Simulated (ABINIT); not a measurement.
# Sr3SnO (Pm-3m): zone-centre phonons

Aim: the zone-centre modes of Sr3SnO (Pm-3m).

Calculated with ABINIT 10.8.3; DFT LDA, scalar-relativistic, plane waves, PseudoDojo norm-conserving pseudopotentials.

**1. The structure**

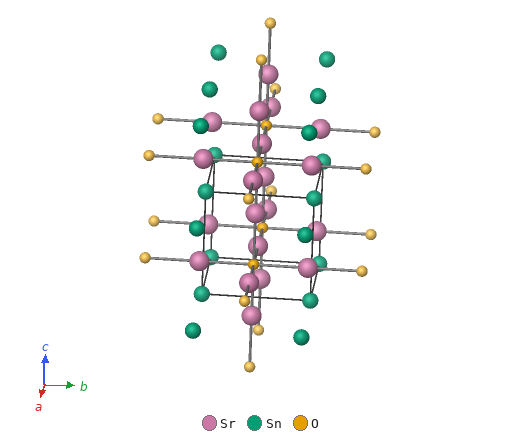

Start, viewed slightly off an axis; strontium pink, tin teal, oxygen orange. 2×1×2 cells are drawn. Some periodic images of atoms are drawn too.

**2. A probe with smearing**

A first run with smearing and empty bands tells whether the crystal has a gap, which decides between fixed occupations and smearing later on.

probe.abi reads:

```
# ground state
tolvrs 1.0d-08
prtden 1
prtwf 1

# basis, mesh and filling
ecut 36.0
ngkpt 4 4 4
nshiftk 1
shiftk 0.0 0.0 0.0
istwfk *1
occopt 7
tsmear 0.005
nband 35
nstep 100
diemac 9.0
prtebands 0
prtgsr 0
useylm 1

# cell and atoms
acell 3*1.0 Angstrom
rprim 
    5.12 0.0 0.0
    0.0 5.12 0.0
    0.0 0.0 5.12
ntypat 3
znucl 38 50 8
natom 5
typat 1 1 1 2 3
xred 
    0.0 0.5 0.5
    0.5 0.0 0.5
    0.5 0.5 0.0
    0.0 0.0 0.0
    0.5 0.5 0.5
pp_dirpath "./pseudo"
pseudos "Sr.upf, Sn.upf, O.upf"
```

Command:

```
$ OMP_NUM_THREADS=1 mpirun -n 10 abinit probe.abi > probe.log
```

Numbers of over 12 decimals in the logs are rounded to 6 here.

probe.abo, the main output file:

```text
[banners, grids, parts of the stress and lines that vanish by symmetry left out]
- input  file    -> probe.abi
- output file    -> probe.abo
- root for input  files -> probei
[...]
Symmetries : space group Pm -3 m (#221); Bravais cP (primitive cubic)
[...]
mpw =        9412          nfft =      157464          nkpt =          10
[...]
== DATASET  1 ==================================================================
[...]
cutoff_energies: {ecut:  36.0, pawecutdg:  -1.0, }
[...]
ETOT  1  -197.51381166956    -1.975E+02 2.935E-01 1.182E+03
 ETOT  2  -197.17343190222     3.404E-01 9.952E-03 3.608E+03
 ETOT  3  -198.06777603670    -8.943E-01 1.496E-02 2.197E+02
 ETOT  4  -198.11412607215    -4.635E-02 3.476E-03 1.400E+01
 ETOT  5  -198.11368390220     4.422E-04 1.960E-03 1.004E+01
[...]
ETOT 10  -198.11548231666    -3.794E-09 1.329E-04 3.643E-07
 ETOT 11  -198.11548231673    -7.665E-11 8.589E-05 7.278E-10
 At SCF step   11       vres2   =  7.28E-10 < tolvrs=  1.00E-08 =>converged.
[...]
sigma(1 1)=  1.00788187E-04  sigma(3 2)=  0.00000000E+00
  sigma(2 2)=  1.00788187E-04  sigma(3 1)=  0.00000000E+00
  sigma(3 3)=  1.00788187E-04  sigma(2 1)=  0.00000000E+00
[...]
convergence: {deltae: -7.665E-11, res2:  7.278E-10, residm:  8.589E-05, diffor: null, }
etotal    :  -1.98115482E+02
[...]
sigma(1 1)=  1.00788187E-04  sigma(3 2)=  0.00000000E+00
  sigma(2 2)=  1.00788187E-04  sigma(3 1)=  0.00000000E+00
  sigma(3 3)=  1.00788187E-04  sigma(2 1)=  0.00000000E+00
[...]
- sigma(1 1)=  2.96529085E+00  sigma(3 2)=  0.00000000E+00
- sigma(2 2)=  2.96529085E+00  sigma(3 1)=  0.00000000E+00
- sigma(3 3)=  2.96529085E+00  sigma(2 1)=  0.00000000E+00
[...]
fcart     -0.0000000000E+00 -0.0000000000E+00 -0.0000000000E+00
           strten      1.0078818729E-04  1.0078818729E-04  1.0078818729E-04
================================================================================

[key lines of the parts left out:]
pressure_GPa:  -2.9653E+00
```

Wall time 31 s (10 MPI ranks of Arm Neoverse N1, shared host).

Numbers from this step:

```
volume per atom   : 26.84 Å³
pressure          : -2.965 GPa
gap on the k-mesh : 0 eV
```

No gap opens on this mesh, so smearing is kept; the printed pressure holds the stress of the finite basis too.

**3. Relaxation**

The harmonic expansion needs vanishing forces, and a free crystal bears no stress, so cell and atoms are brought to rest. Stress is more sensitive to the basis than forces are: the last 3 Ha under the cutoff are smoothed with ecutsm, and the cutoff is raised above that of the later runs.

relax.abi reads:

```
# relaxation
ionmov 2
optcell 2
dilatmx 1.08
ntime 40
tolmxf 1.0d-05
tolvrs 1.0d-14
prtwf 0
prtden 0
chksymtnons 0

# basis, mesh and filling
ecut 44.0
ecutsm 3.0
ngkpt 6 6 6
nshiftk 1
shiftk 0.0 0.0 0.0
istwfk *1
occopt 7
tsmear 0.01
nband 35
nstep 100
diemac 1000000.0
prtebands 0
prtgsr 0
useylm 1

# cell and atoms
acell 3*1.0 Angstrom
rprim 
    5.12 0.0 0.0
    0.0 5.12 0.0
    0.0 0.0 5.12
ntypat 3
znucl 38 50 8
natom 5
typat 1 1 1 2 3
xred 
    0.0 0.5 0.5
    0.5 0.0 0.5
    0.5 0.5 0.0
    0.0 0.0 0.0
    0.5 0.5 0.5
pp_dirpath "./pseudo"
pseudos "Sr.upf, Sn.upf, O.upf"
```

Command:

```
$ OMP_NUM_THREADS=1 mpirun -n 16 abinit relax.abi > relax.log
```

relax.abo, the main output file:

```text
[banners, grids, parts of the stress and lines that vanish by symmetry left out]
- input  file    -> relax.abi
- output file    -> relax.abo
- root for input  files -> relaxi
[...]
Symmetries : space group Pm -3 m (#221); Bravais cP (primitive cubic)
[...]
mpw =       15984          nfft =      262144          nkpt =          20
[...]
== DATASET  1 ==================================================================
[...]
-    --> not optimal distribution: autoparal keyword recommended in input file <--
[...]
cutoff_energies: {ecut:  44.0, pawecutdg:  -1.0, }
[...]
ETOT  1  -197.40019738641    -1.974E+02 4.012E-01 2.115E+03
 ETOT  2  -197.34439465031     5.580E-02 2.143E-02 4.724E+03
 ETOT  3  -198.08074001443    -7.363E-01 1.851E-02 2.854E+02
 ETOT  4  -198.11561693703    -3.488E-02 2.258E-03 1.710E+01
 ETOT  5  -198.11507506281     5.419E-04 9.227E-04 1.733E+01
[...]
At SCF step   15       vres2   =  5.51E-15 < tolvrs=  1.00E-14 =>converged.
[...]
sigma(1 1)=  9.43461066E-05  sigma(3 2)=  0.00000000E+00
  sigma(2 2)=  9.43461066E-05  sigma(3 1)=  0.00000000E+00
  sigma(3 3)=  9.43461066E-05  sigma(2 1)=  0.00000000E+00
[...]
convergence: {deltae:  1.160E-11, res2:  5.511E-15, residm:  2.234E-04, diffor: null, }
etotal    :  -1.98117171E+02
[...]
ETOT  1  -198.11460482376    -1.981E+02 3.123E-01 3.022E+01
[...]
At SCF step   12       vres2   =  7.68E-15 < tolvrs=  1.00E-14 =>converged.
[...]
sigma(1 1)=  8.19843032E-05  sigma(3 2)=  0.00000000E+00
  sigma(2 2)=  8.19843032E-05  sigma(3 1)=  0.00000000E+00
  sigma(3 3)=  8.19843032E-05  sigma(2 1)=  0.00000000E+00
[...]
convergence: {deltae: -6.253E-12, res2:  7.680E-15, residm:  1.660E-05, diffor: null, }
etotal    :  -1.98117848E+02
[...]
ETOT  1  -198.01507046806    -1.980E+02 2.182E+00 1.046E+03
[...]
At SCF step   14       vres2   =  8.32E-16 < tolvrs=  1.00E-14 =>converged.
[...]
sigma(1 1)= -7.85241795E-06  sigma(3 2)=  0.00000000E+00
  sigma(2 2)= -7.85241795E-06  sigma(3 1)=  0.00000000E+00
  sigma(3 3)= -7.85241795E-06  sigma(2 1)=  0.00000000E+00
[...]
convergence: {deltae: -2.558E-12, res2:  8.317E-16, residm:  3.735E-06, diffor: null, }
etotal    :  -1.98119685E+02
[...]
ETOT  1  -198.11881560857    -1.981E+02 4.204E-06 8.447E+00
[...]
At SCF step   12       vres2   =  3.72E-15 < tolvrs=  1.00E-14 =>converged.
[...]
sigma(1 1)=  5.38747540E-07  sigma(3 2)=  0.00000000E+00
  sigma(2 2)=  5.38747540E-07  sigma(3 1)=  0.00000000E+00
  sigma(3 3)=  5.38747540E-07  sigma(2 1)=  0.00000000E+00
[...]
convergence: {deltae:  3.268E-12, res2:  3.717E-15, residm:  1.143E-07, diffor: null, }
etotal    :  -1.98119699E+02
[...]
ETOT  1  -198.11969517047    -1.981E+02 1.798E-07 3.460E-02
[...]
ETOT 10  -198.11969877345     2.362E-11 1.442E-08 6.490E-14
 ETOT 11  -198.11969877345     2.728E-12 1.454E-09 4.954E-16
 At SCF step   11       vres2   =  4.95E-16 < tolvrs=  1.00E-14 =>converged.
[...]
sigma(1 1)=  3.07525849E-09  sigma(3 2)=  0.00000000E+00
  sigma(2 2)=  3.07525849E-09  sigma(3 1)=  0.00000000E+00
  sigma(3 3)=  3.07525848E-09  sigma(2 1)=  0.00000000E+00
[...]
convergence: {deltae:  2.728E-12, res2:  4.954E-16, residm:  1.454E-09, diffor: null, }
etotal    :  -1.98119699E+02
[...]
At Broyd/MD step   5, gradients are converged :
[...]
sigma(1 1)=  3.07525849E-09  sigma(3 2)=  0.00000000E+00
  sigma(2 2)=  3.07525849E-09  sigma(3 1)=  0.00000000E+00
  sigma(3 3)=  3.07525848E-09  sigma(2 1)=  0.00000000E+00
[...]
- sigma(1 1)=  9.04772286E-05  sigma(3 2)=  0.00000000E+00
- sigma(2 2)=  9.04772284E-05  sigma(3 1)=  0.00000000E+00
- sigma(3 3)=  9.04772283E-05  sigma(2 1)=  0.00000000E+00
[...]
fcart     -0.0000000000E+00 -0.0000000000E+00 -0.0000000000E+00
           strten      3.0752584923E-09  3.0752584862E-09  3.0752584845E-09
================================================================================

[key lines of the parts left out:]
pressure_GPa:  -9.0477E-05
Total energy (etotal) [Ha]= -1.98119698773450E+02
```

It took 7.3 min on 16 MPI ranks; 1.9 h of CPU time.

Step by step:

| step | energy less that of the first step (eV) | largest force (eV/Å) | volume (Å³) |
| --- | --- | --- | --- |
| 1 | 0.0000 | 0.0000 | 134.22 |
| 2 | -0.0184 | 0.0000 | 133.08 |
| 3 | -0.0684 | 0.0000 | 126.15 |
| 4 | -0.0688 | 0.0000 | 126.72 |
| 5 | -0.0688 | 0.0000 | 126.68 |

| conventional cell, symmetrised | before | after | change |
| --- | --- | --- | --- |
| a (Å) | 5.120 | 5.022 | -1.9 % |
| b (Å) | 5.120 | 5.022 | -1.9 % |
| c (Å) | 5.120 | 5.022 | -1.9 % |
| volume (Å³/atom) | 26.84 | 25.34 | -5.6 % |

Final coordinates:

```xyz
5
Lattice="5.0223 0.0000 0.0000 0.0000 5.0223 0.0000 0.0000 0.0000 5.0223" Properties=species:S:1:pos:R:3 pbc="T T T"
Sr    0.0000    2.5112    2.5112
Sr    2.5112    0.0000    2.5112
Sr    2.5112    2.5112    0.0000
Sn    0.0000    0.0000    0.0000
O     2.5112    2.5112    2.5112
```

Numbers from this step:

* volume per atom: 25.34 Å³
* pressure: -9.05e-5 GPa

The volume changes by -5.6 % in this run and stands -5.6 % from the first cell.

**4. Self-consistent run for the response**

The response is built on these wavefunctions, so the potential is converged far more tightly than an energy would need. Smearing stays on, as the first look found no gap above 0.3 eV.

gs.abi reads:

```
# ground state
tolvrs 1.0d-16
prtden 1
prtwf 1

# basis, mesh and filling
ecut 36.0
ngkpt 6 6 6
nshiftk 1
shiftk 0.0 0.0 0.0
istwfk *1
occopt 7
tsmear 0.01
nband 35
nstep 100
diemac 1000000.0
prtebands 0
prtgsr 0
useylm 1

# cell and atoms
acell 3*1.0 Angstrom
rprim 
    5.022305808 0.0 0.0
    0.0 5.022305808 0.0
    0.0 0.0 5.022305808
ntypat 3
znucl 38 50 8
natom 5
typat 1 1 1 2 3
xred 
    0.0 0.5 0.5
    0.5 0.0 0.5
    0.5 0.5 0.0
    0.0 0.0 0.0
    0.5 0.5 0.5
pp_dirpath "./pseudo"
pseudos "Sr.upf, Sn.upf, O.upf"
```

Command:

```
$ OMP_NUM_THREADS=1 mpirun -n 16 abinit gs.abi > gs.log
```

gs.abo, the main output file:

```text
[banners, grids, parts of the stress and lines that vanish by symmetry left out]
- input  file    -> gs.abi
- output file    -> gs.abo
- root for input  files -> gsi
[...]
Symmetries : space group Pm -3 m (#221); Bravais cP (primitive cubic)
[...]
mpw =        8858          nfft =      157464          nkpt =          20
[...]
== DATASET  1 ==================================================================
[...]
-    --> not optimal distribution: autoparal keyword recommended in input file <--
[...]
cutoff_energies: {ecut:  36.0, pawecutdg:  -1.0, }
[...]
ETOT  1  -197.50532957035    -1.975E+02 2.999E-01 1.241E+03
 ETOT  2  -197.42897285285     7.636E-02 2.892E-02 2.539E+03
 ETOT  3  -198.08724196828    -6.583E-01 1.477E-02 1.701E+02
 ETOT  4  -198.11840832496    -3.117E-02 3.670E-03 3.861E+00
 ETOT  5  -198.11923784808    -8.295E-04 1.367E-03 1.079E+00
[...]
ETOT 15  -198.11931230151     2.274E-13 1.263E-04 5.445E-16
 ETOT 16  -198.11931230152    -9.408E-12 5.595E-05 6.771E-17
 At SCF step   16       vres2   =  6.77E-17 < tolvrs=  1.00E-16 =>converged.
[...]
sigma(1 1)=  5.24758211E-06  sigma(3 2)=  0.00000000E+00
  sigma(2 2)=  5.24758211E-06  sigma(3 1)=  0.00000000E+00
  sigma(3 3)=  5.24758211E-06  sigma(2 1)=  0.00000000E+00
[...]
convergence: {deltae: -9.408E-12, res2:  6.771E-17, residm:  5.595E-05, diffor: null, }
etotal    :  -1.98119312E+02
[...]
sigma(1 1)=  5.24758211E-06  sigma(3 2)=  0.00000000E+00
  sigma(2 2)=  5.24758211E-06  sigma(3 1)=  0.00000000E+00
  sigma(3 3)=  5.24758211E-06  sigma(2 1)=  0.00000000E+00
[...]
- sigma(1 1)=  1.54389196E-01  sigma(3 2)=  0.00000000E+00
- sigma(2 2)=  1.54389196E-01  sigma(3 1)=  0.00000000E+00
- sigma(3 3)=  1.54389196E-01  sigma(2 1)=  0.00000000E+00
[...]
fcart     -0.0000000000E+00 -0.0000000000E+00 -0.0000000000E+00
           strten      5.2475821063E-06  5.2475821063E-06  5.2475821063E-06
================================================================================

[key lines of the parts left out:]
pressure_GPa:  -1.5439E-01
```

Wall time 75 s (16 MPI ranks); 20 min of CPU time.

Numbers from this step:

* pressure: -0.1544 GPa

The cell stands at -0.15 GPa: the relaxation ran with a smoothed and higher cutoff, and the difference is a stress of the finite basis.

[end of part 1 of 3]

[Host names and launcher messages were left out of these logs when they were recorded.]

[Logs are printed without paths, hosts, clocks, repeated set-up lines and the standing remarks that a program may print on its own settings, such as how far it seeks lower states.]

[Hosts, paths, dates, database ids (printed as entryN), source tags and the programs' standing remarks are cut or masked in the printed files.]
